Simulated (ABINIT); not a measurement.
# The band structure of SrHfO₃

SrHfO₃, tetragonal, space group P4mm (No. 99); a = 4.138 Å and c = 4.147 Å. These bands were computed with LDA in ABINIT (a plane-wave cutoff of 980 eV). Dots are the computed points. Zero is the top of the valence band.

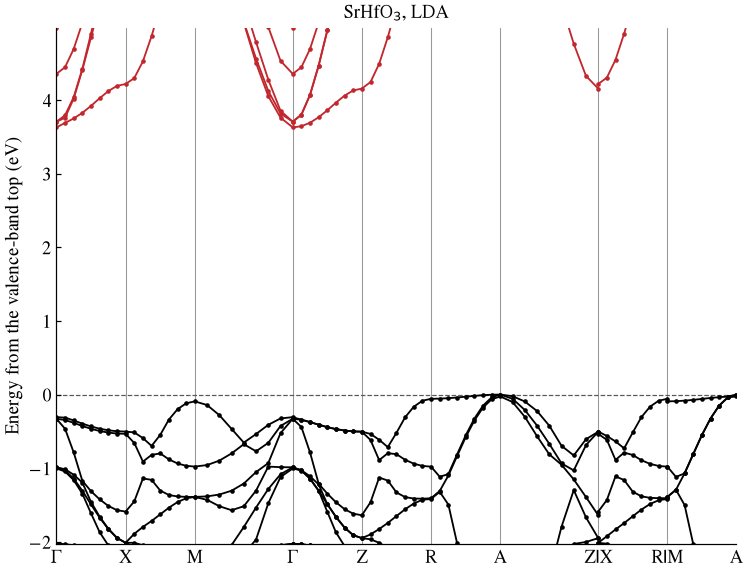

**Where on the path is the highest filled state?** At A.

**Where is the bottom of the conduction band?** At Γ.

**Is the gap on this path direct, and how large is it?** Indirect, 3.63 eV; the smallest vertical gap is 3.93 eV.

Gaps from LDA tend to fall short of measured ones, often by a third or more. Spin–orbit coupling is left out; with Hf in the crystal it would split and shift some of these bands, gaps included. The structure is taken as given: this run doesn't tell whether it is the form that the compound takes at room conditions.

Measured cost of this study's runs, whether or not they are used above (ABINIT, LDA, SrHfO3, 5 atoms, cutoff 36 Ha), all on 4 MPI ranks of Arm Neoverse V1, shared host:

| run | k-mesh | wall time |
| --- | --- | --- |
| SCF | 6×6×6 | 75 s |
| bands | – | 85 s |

Each time is that of one step. Some steps read the files of earlier runs, which need not all be listed here.
